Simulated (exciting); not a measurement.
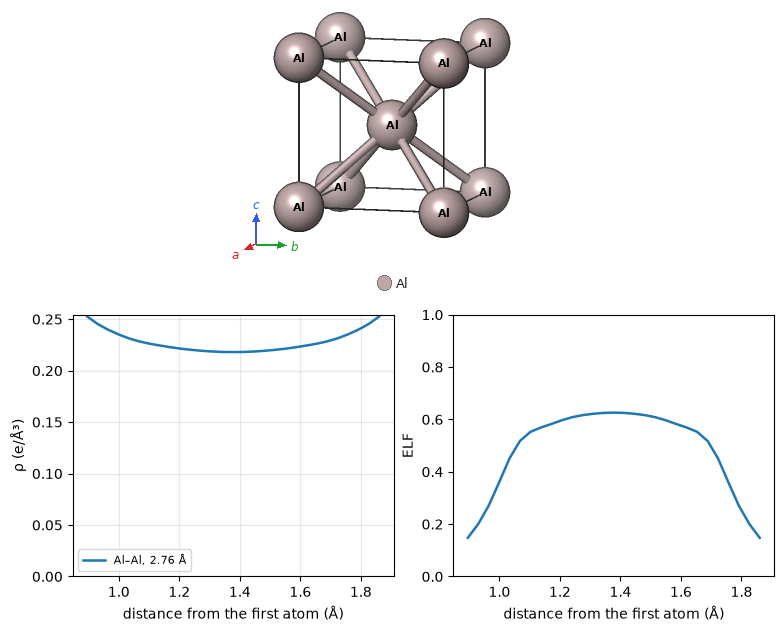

The picture shows: Al. Electron density and ELF along straight lines between neighbouring atoms. The curves leave out the atomic cores. The structure is drawn too.

Space group Im-3m; a structure from a database of computed crystals, not necessarily the ambient phase.

Computed with Kohn-Sham DFT of a periodic cell, RPBE, all-electron LAPW+lo, shipped species files (exciting sodium).

```xyz
2
Lattice="3.1824 0.0000 0.0000 0.0000 3.1824 0.0000 0.0000 0.0000 3.1824" Properties=species:S:1:pos:R:3 pbc="T T T"
Al    0.0000    0.0000    0.0000
Al    1.5912    1.5912    1.5912
```

Question: What can be read from the curves?

Answer: Al–Al (2.76 Å): ρ at the midpoint is about 0.22 e/Å³; the ELF peaks at about 0.65 between the atoms.

Run time: the RPBE single point behind this took 20 s of wall time on one thread of Arm Neoverse V2. Launch command: `OMP_NUM_THREADS=1 exciting_smp`. The host was shared with other jobs, which can slow a run.
